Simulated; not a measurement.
# Single-point calculation of Al2Pt

- system: Al2Pt (3 atoms in the cell)
- method: DFT PBE, scalar-relativistic, plane waves, PAW, no spin polarisation

The structure derives from an entry of the Crystallography Open Database. Figures and captions count atoms from 1; the log counts them from 0 in places.

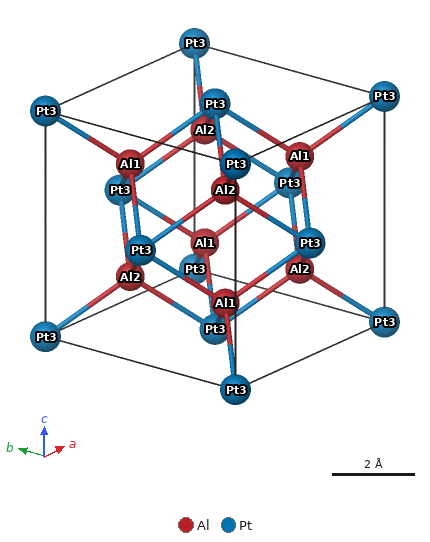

Figure 1. The structure (ball-and-stick view of the cell 4 times as large as that of the calculation, set on its symmetry axes, seen at an oblique angle; atoms are numbered from 1 in the order of the input). Near neighbours in the crystal (not all of them lie inside the picture): Al has 4 Pt at 2.56 Å; Pt has 8 Al at 2.56 Å.

Input:
```yaml
crystal:
  lattice:
    - [0.0, 2.9550006156, 2.9550006156]
    - [2.9550006156, 0.0, 2.9550006156]
    - [2.9550006156, 2.9550006156, 0.0]
  atoms:
    - { symbol: Al, position: [0.25, 0.25, 0.25] }
    - { symbol: Al, position: [0.75, 0.75, 0.75] }
    - { symbol: Pt, position: [0.0, 0.0, 0.0] }
basis:
  ecutwfc: 420
kpoints:
  mp_grid: { grid: [6, 6, 6] }
hamiltonian:
  xc: pbe
scf:
  occupations: { method: gaussian, width: 0.1 }
output:
  forces: true
  stress: true
  eigenvalues: true
```

Run on 2 threads of Intel Xeon @ 2.50GHz (Skylake/Cascade Lake), 16 GiB of memory available, shared host.

Command:
```bash
dft run input.yaml --threads 2 --pin off --max-ram 5632MiB --backend cpu --events-out ev --progress --plain --runs-dir out
```

Output:
```
Engine: dft, x86_64-unknown-linux-gnu
Pseudopotentials: kind: paw
Pseudopotential: Al, paw, valence charge 3, recommended cutoff 420 eV (normal), Al.paw
Pseudopotential: Pt, paw, valence charge 18, recommended cutoff 420 eV (normal), Pt.paw
Functional definition: PBE
  parameter kappa = 0.804
  parameter beta = 0.06672455060314922
  exchange = pbe_x(kappa = kappa, mu = beta*pi^2/3)
  correlation = pbe_c(beta = beta)
Crystal: 3 atoms, lattice volume = 51.606 Å³
Basis set: ecut = 420 eV, 965 PW (Γ), exchange–correlation on 60×60×60 points (8 copies of the dense FFT grid, shifted against one another)
Bands: 16, of which v1, the nominal top of the filled ones, is band 12 counted from 1 (11 counted from 0)
Symmetry: 48 space group operations
Space group: Fm-3m (ITA 225), of the structure as read, at distance tolerance 3.7e-5 Å
k-points: 16 of 216
Non-local potential: Al, projectors of the file, l = 0: 2, l = 1: 2, l = 2: 1
Non-local potential: Pt, projectors of the file, l = 0: 3, l = 1: 2, l = 2: 2, l = 3: 1
PAW form: soft (Blöchl's): semilocal exchange-correlation on the pseudo side does not see the compensation charge
PAW one-centre angular grid: Al, 110 points (default); XC on 64 Gauss nodes
PAW one-centre angular grid: Pt, 590 points (default); XC on 64 Gauss nodes
Initial density: superposition of atomic densities (neutral atoms: chi_scale 0, normalization atom), corrected by the library's trained network
Initial wavefunctions: pseudopotential atomic-orbital guess
Functional: x = pbe(κ = 0.804, μ = 0.2195149727645171), c = pbe(β = 0.06672455060314922)
SCF iter   1: F=—  HF=-13600.678746 eV  |F-HF|=—  |Δ(HF+E_count)|=         —  Δρ=2.17e-3  dr2=3.04e-3  ethr=1.77e-3  ⟨swp⟩=5.4  Hψ=1322  notcnv=0
preconditioner: auto → none  [insulator: Δε(μ)=0.273 eV  Ē_g=8.326 eV  σ=0.100 eV  W_gap=0.77  n_scr=14 (ndim 8)  ℏωp=20.7 eV  f_vac=0.001  D(μ)=0.59/eV (n_scr^D=0)  ε∞_Penn≈7.2]
SCF iter   2: F=—  HF=-13600.678674 eV  |F-HF|=—  |Δ(HF+E_count)|=   7.23e-5  Δρ=8.28e-4  dr2=2.66e-4  ethr=1.27e-5  ⟨swp⟩=2.1  Hψ=447  notcnv=0
SCF iter   3: F=—  HF=-13600.678726 eV  |F-HF|=—  |Δ(HF+E_count)|=   5.20e-5  Δρ=1.66e-4  dr2=7.09e-6  ethr=1.11e-6  ⟨swp⟩=2.2  Hψ=366  notcnv=0
SCF iter   4: F=—  HF=-13600.678694 eV  |F-HF|=—  |Δ(HF+E_count)|=   3.17e-5  Δρ=2.41e-5  dr2=6.19e-8  ethr=2.95e-8  ⟨swp⟩=2.0  Hψ=371  notcnv=0
iter 5 did not close the SCF: its close was put off for the readings that it lacked (scf_convergence_deferred on its scf_iter line)
SCF iter   5: F=-13600.678694 eV  HF=-13600.678694 eV  |F-HF|=4.18e-10  |Δ(HF+E_count)|=   3.12e-7  Δρ=1.40e-6  dr2=4.61e-10  ethr=2.58e-10  ⟨swp⟩=2.0  Hψ=389  notcnv=0
SCF iter   6: F=-13600.678694 eV  HF=-13600.678694 eV  |F-HF|=1.82e-11  |Δ(HF+E_count)|=  8.51e-10  Δρ=2.22e-7  dr2=1.93e-11  ethr=1.92e-12  ⟨swp⟩=2.2  Hψ=865  notcnv=0
SCF 1 converged in 6 iterations: F = -13600.678694 eV  dr2 = 1.93e-11
  greatest PAW one-centre occupation: 1.000 electrons in one spin orbital (limit 2), on the Pt atom at site 2 (counted from 0), in its partial waves of l = 0
SCF converged after 6 iterations
Free energy (F): -13600.678694 eV
Harris-Foulkes:  -13600.678694 eV  (|F-HF|=1.82e-11)
Internal energy: -13600.675773 eV  (E = F + TS)
E sigma→0 (E₀):  -13600.677234 eV
Entropy (-TS):   -0.002922 eV (-0.974 meV/atom)
Fermi energy:    11.420947 eV
--- Per-component energies (eV) ---
  E_band       = -311.324676
  E_kinetic    = 687.090699
  E_local      = -2700.339224  (includes V_loc(G=0)·N_el)
  E_nonlocal   = 217.468428
  E_hartree    = 1072.556735
  E_xc         = -343.545260
  E_vxc        = -363.800594  (∫ρ·V_xc dr)
  E_paw        = -10388.755083  (= ΣΔE_a)
  E_vpaw       = -296.857421  (= ΣTr[D̂ρ^β])
  E_aug_tail   = 0.000184  (compensation charges beyond the density's cutoff)
  E_ewald      = -2145.152251
  E_smearing   = -0.002922  (= −TS)
  E_closure    = -0.000000  (closes the sum)
  Σ components = -13600.678694   (vs F -13600.678694, Δ=0.00e0)
--- Forces (eV/Å), atoms counted from 1 ---
  atom   1  Al    -0.00000000    -0.00000000    -0.00000000
  atom   2  Al    -0.00000000    -0.00000000     0.00000000
  atom   3  Pt    -0.00000000     0.00000000    -0.00000000
  max |Σ_I F_I| component: 4.63e-17 eV/Å
--- Stress (GPa, compression-positive) ---
        2.402770       0.000000      -0.000000
        0.000000       2.402770       0.000000
       -0.000000      -0.000000       2.402770
  P = ⅓ Tr σ = 2.4028 GPa (24.028 kbar)
--- Band table (eV; the first three rows and the last of 16) ---
  k-point 0: bands = ["-87.4882", "-41.7203", "-41.7203", "-41.7203", "1.1737", "6.3334", "6.3334", "6.3334", "7.6836", "7.6836", "14.3633", "15.2084", "15.2084", "15.2084", "16.8056", "16.8056"]
  k-point 1: bands = ["-87.4882", "-41.7209", "-41.7204", "-41.7204", "1.5526", "6.1227", "6.4506", "6.4506", "7.6531", "7.6531", "12.1681", "14.3435", "14.3435", "14.8527", "17.1422", "17.1747"]
  k-point 2: bands = ["-87.4882", "-41.7222", "-41.7206", "-41.7206", "2.5898", "5.6838", "6.6205", "6.6205", "7.7446", "7.7446", "9.0897", "13.0420", "13.0420", "15.2514", "16.6787", "16.6787"]
  k-point 15: bands = ["-87.4882", "-41.7225", "-41.7217", "-41.7212", "5.3315", "5.4528", "5.5815", "6.8810", "7.6018", "8.1032", "8.1247", "9.1543", "10.3889", "15.5541", "16.1099", "17.7840"]
```

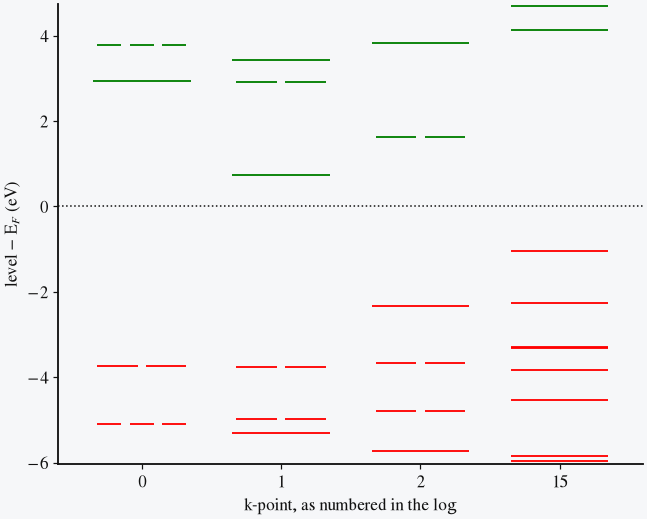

Figure 2. Kohn–Sham levels near the Fermi level (dotted) at the few k-points that the log prints; levels within 0.02 eV of each other stand side by side. The system is metallic on the full mesh.

Summary:

| quantity | value |
| --- | --- |
| outcome | converged |
| space group (tolerance 0.01 Å) | Fm-3m (225) |
| electrons treated | 24 |
| free energy | −13600.6787 eV |
| Fermi energy | 11.421 eV |
| gap on the k-point mesh | none (metallic) |
| pressure | 2.40 GPa |
| largest force (length of the vector) | under 0.001 eV/Å |
| wall time | 4.6 s (CPU time 5 s) |
| peak memory | 0.36 GiB |

Spin–orbit coupling is left out, which matters for Pt.
